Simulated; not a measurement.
# BiH2Cl: one molecule under many settings

How do the results and run time of BiH2Cl respond when the settings are drawn wide?

The runs use an electronic-structure code, Gaussian basis; the settings change from run to run.

### Step 1. The relaxed structure

The geometry comes from an earlier relaxation with PBE0-D4 in a triple-zeta def2 set; it is a stationary point. Bi takes a core potential in def2 sets; no spin-orbit term is included.

4 atoms, charge 0, spin multiplicity 1.

Atoms are counted from 1 here; the program's logs count them from 0.

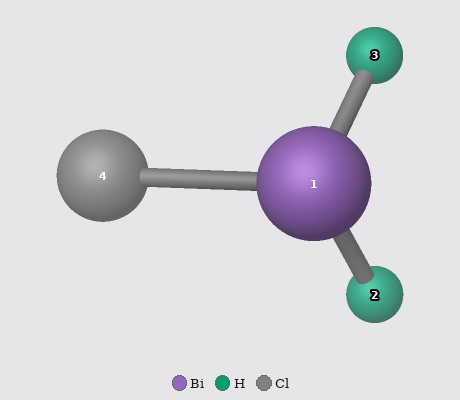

The geometry (bismuth purple, hydrogen teal, chlorine grey); atoms are numbered from 1 in the order of the file.

Geometry (Å):

```
Bi    0.0607    0.1173    0.8295
H     1.5499    0.1259   -0.1669
H    -0.6149    1.4251   -0.1922
Cl   -0.9958   -1.6682   -0.4704
```

### Step 2. SVWN5/def2-SVPD

Set apart from the defaults: atoms shaken by 0.08 Å, a grid of angular degree 23, the search for lower states set to full.

The input, in.yaml:

```yaml
crystal:
  periodic: [false, false, false]
  atoms:
    - {symbol: Bi, position_ang: [0.095830, 0.163762, 0.919515]}
    - {symbol: H, position_ang: [1.656737, 0.037451, -0.321648]}
    - {symbol: H, position_ang: [-0.510067, 1.394755, -0.120674]}
    - {symbol: Cl, position_ang: [-1.077708, -1.580549, -0.488520]}
basis:
  gaussian: {orbitals: def2-SVPD, final_grid: {core_spheres: 8, valence_spheres: 7, degree: 23}}
hamiltonian: {xc: {name: SVWN5}}
scf: {lower_state_search: full}
```

Launch:

```
> dft run in.yaml --threads 4 --pin off --events-out ev --progress --plain --max-ram 3916MiB
```

The program printed:

```text
Functional definition: SVWN5
  name "SVWN5"
  cite "Dirac, Proc. Camb. Phil. Soc. 26, 376 (1930) doi:10.1017/S0305004100016108"
  cite "Slater, Phys. Rev. 81, 385 (1951) doi:10.1103/PhysRev.81.385"
  cite "Vosko, Wilk & Nusair, Can. J. Phys. 58, 1200 (1980) doi:10.1139/p80-159"
  exchange = slater_x
  correlation = vwn5_c
732 factors; their error is unknown
mean field evaluation 1: about -18342.2555 eV, gradient 2.0e1 eV
mean field evaluation 2: about -18335.5658 eV, gradient 4.9e1 eV
mean field evaluation 4: about -18343.7172 eV, gradient 2.7e0 eV
mean field evaluation 8: about -18343.7489 eV, gradient 4.6e-2 eV
mean field evaluation 16: about -18342.2400 eV, gradient 2.0e1 eV
mean field -18343.73328195 eV, -674.1197642828 hartree, gradient 4.0e-5 eV, S^2 0.000000; 0 other end points of the search recorded, 0 dependent functions left out
reference -18343.73331410 eV, -674.1197654642 hartree; 21, 21 occupied and 54, 54 virtual orbitals, 732 factors
Total energy: -18343.73331410 eV, -674.1197654642 hartree
```

It took 0.2 s on 4 threads of Arm Neoverse V2, shared host.

### Step 3. B3LYP/def2-SVPD

Options: atoms shaken by 0.08 Å, D3(BJ) with three-body dispersion.

The input, in.yaml:

```yaml
crystal:
  periodic: [false, false, false]
  atoms:
    - {symbol: Bi, position_ang: [0.085445, 0.266189, 0.882007]}
    - {symbol: H, position_ang: [1.626437, 0.179107, -0.305842]}
    - {symbol: H, position_ang: [-0.600465, 1.376165, -0.253718]}
    - {symbol: Cl, position_ang: [-0.985543, -1.707304, -0.421271]}
basis:
  gaussian: {orbitals: def2-SVPD}
hamiltonian: {xc: {name: B3LYP}, dispersion: d3bjatm}
```

Launched as before.

The program printed:

```text
Functional definition: B3LYP
  name "B3LYP"
  cite "Stephens, Devlin, Chabalowski & Frisch, J. Phys. Chem. 98, 11623 (1994) doi:10.1021/j100096a001"
  cite "Becke, Phys. Rev. A 38, 3098 (1988) doi:10.1103/PhysRevA.38.3098"
  cite "Lee, Yang & Parr, Phys. Rev. B 37, 785 (1988) doi:10.1103/PhysRevB.37.785"
  cite "Vosko, Wilk & Nusair, Can. J. Phys. 58, 1200 (1980) doi:10.1139/p80-159"
  parameter a0 = 0.2
  parameter ax = 0.72
  parameter ac = 0.81
  exchange = (1 - a0 - ax)*slater_x + ax*b88_x + a0*exact_x
  correlation = (1 - ac)*vwn_rpa_c + ac*lyp_c
796 factors; their error is unknown
mean field evaluation 1: about -18392.9995 eV, gradient 2.0e1 eV
mean field evaluation 2: about -18389.6012 eV, gradient 3.8e1 eV
mean field evaluation 4: about -18394.5036 eV, gradient 1.4e0 eV
mean field evaluation 8: about -18394.6889 eV, gradient 5.4e-2 eV
mean field -18394.68887328 eV, -675.9923477250 hartree, gradient 4.1e-5 eV, S^2 0.000000; 0 other end points of the search recorded, 0 dependent functions left out
reference -18394.68909330 eV, -675.9923558108 hartree; 21, 21 occupied and 54, 54 virtual orbitals, 796 factors
Total energy: -18394.84247963 eV, -675.9979926542 hartree
```

Run time: 0.55 s. Hardware: 4 threads of Arm Neoverse V2, shared host.

### Step 4. BLYP/def2-mTZVP

This run has charge -1, multiplicity 2, coordinates scaled by 1.12, D3(BJ) with three-body dispersion.

The input, in.yaml:

```yaml
crystal:
  periodic: [false, false, false]
  atoms:
    - {symbol: Bi, position_ang: [0.067976, 0.131347, 0.929044]}
    - {symbol: H, position_ang: [1.735933, 0.140959, -0.186923]}
    - {symbol: H, position_ang: [-0.688640, 1.596101, -0.215290]}
    - {symbol: Cl, position_ang: [-1.115269, -1.868407, -0.526831]}
basis:
  gaussian: {orbitals: def2-mTZVP}
total_charge: -1
magnetization: {spin_polarized: true, initial_magnetization: 1}
hamiltonian: {xc: {name: BLYP}, dispersion: d3bjatm}
```

Launched as before.

The program printed:

```text
Functional definition: BLYP
  name "BLYP"
  cite "Becke, Phys. Rev. A 38, 3098 (1988) doi:10.1103/PhysRevA.38.3098"
  cite "Lee, Yang & Parr, Phys. Rev. B 37, 785 (1988) doi:10.1103/PhysRevB.37.785"
  parameter beta = 0.0042
  parameter a = 0.04918
  parameter b = 0.132
  parameter c = 0.2533
  parameter d = 0.349
  exchange = b88_x(beta = beta)
  correlation = lyp_c(a = a, b = b, c = c, d = d)
649 factors; their error is unknown
mean field evaluation 1: about -18393.9958 eV, gradient 1.6e1 eV
mean field evaluation 2: about -18388.7277 eV, gradient 3.0e1 eV
mean field evaluation 4: about -18395.9767 eV, gradient 2.2e0 eV
mean field evaluation 8: about -18395.9957 eV, gradient 3.3e-2 eV
mean field evaluation 16: about -18395.9957 eV, gradient 1.0e-5 eV
mean field -18395.99570862 eV, -676.0403730380 hartree, gradient 1.0e-5 eV, S^2 0.751644; 2 other end points of the search recorded, 0 dependent functions left out
reference -18395.99602407 eV, -676.0403846306 hartree; 22, 21 occupied and 42, 43 virtual orbitals, 649 factors
Total energy: -18396.16954065 eV, -676.0467612473 hartree
```

Run time: 0.8 s. Hardware: 4 threads of Arm Neoverse V2, shared host.

⟨S²⟩ 0.752.

### Step 5. All runs side by side

| level | charge | multiplicity | geometry | functions | energy (eV) | time |
| --- | --- | --- | --- | --- | --- | --- |
| SVWN5/def2-SVPD | 0 | 1 | shaken | 75 | -18343.733 | 0.2 s |
| B3LYP/def2-SVPD | 0 | 1 | shaken | 75 | -18394.842 | 0.55 s |
| BLYP/def2-mTZVP | -1 | 2 | scaled | 64 | -18396.170 | 0.8 s |

### Step 6. Summary of results

| quantity | value |
| --- | --- |
| runs | 3 |
| quickest | SVWN5/def2-SVPD, 0.2 s |
| slowest | BLYP/def2-mTZVP, 0.8 s |

The runs differ in state or geometry as well as level, so their energies can't be set against each other. BLYP/def2-mTZVP took 4 times as long as SVWN5/def2-SVPD. The jobs differ in tasks and options as well as level.
